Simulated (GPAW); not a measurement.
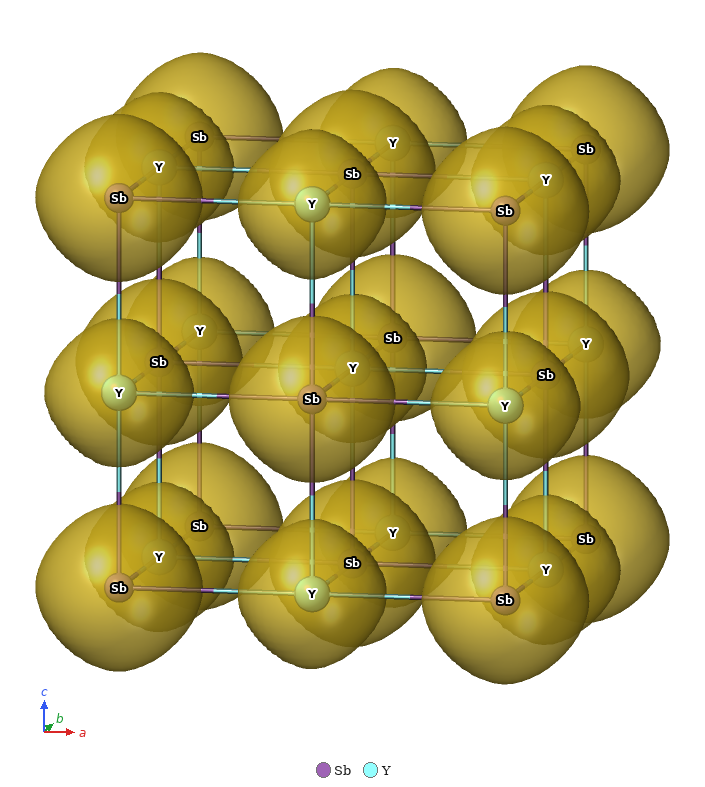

Figure. YSb. Isosurface of the valence electron density at 0.3 e/Å³ (yellow), seen slightly off an axis. Sticks mark near contacts.

Space group Fm-3m.

Method: Kohn-Sham DFT of a periodic cell, PBE, GPAW PAW data sets (gpaw-data 1.2.1) in GPAW 26.7.0.

In a PAW calculation such maps are meaningful between the atoms, not at the nuclei.

### What does this surface tell about the bonding?

At this value the density breaks into separate islands; it holds about 80 % of the electrons treated as valence. It bridges none of the near contacts. It is pinched off along the sampled Y–Sb (3.10 Å) contacts. On the grid the lowest density along these lines, outside the cores, is 0.21 e/Å³ (Y–Sb, 3.10 Å).

Run time: the PBE single point behind this (2 atoms in its input) took 19 s (wall time) on one thread of Arm Neoverse V2. The host was shared with other jobs, which can slow a run.
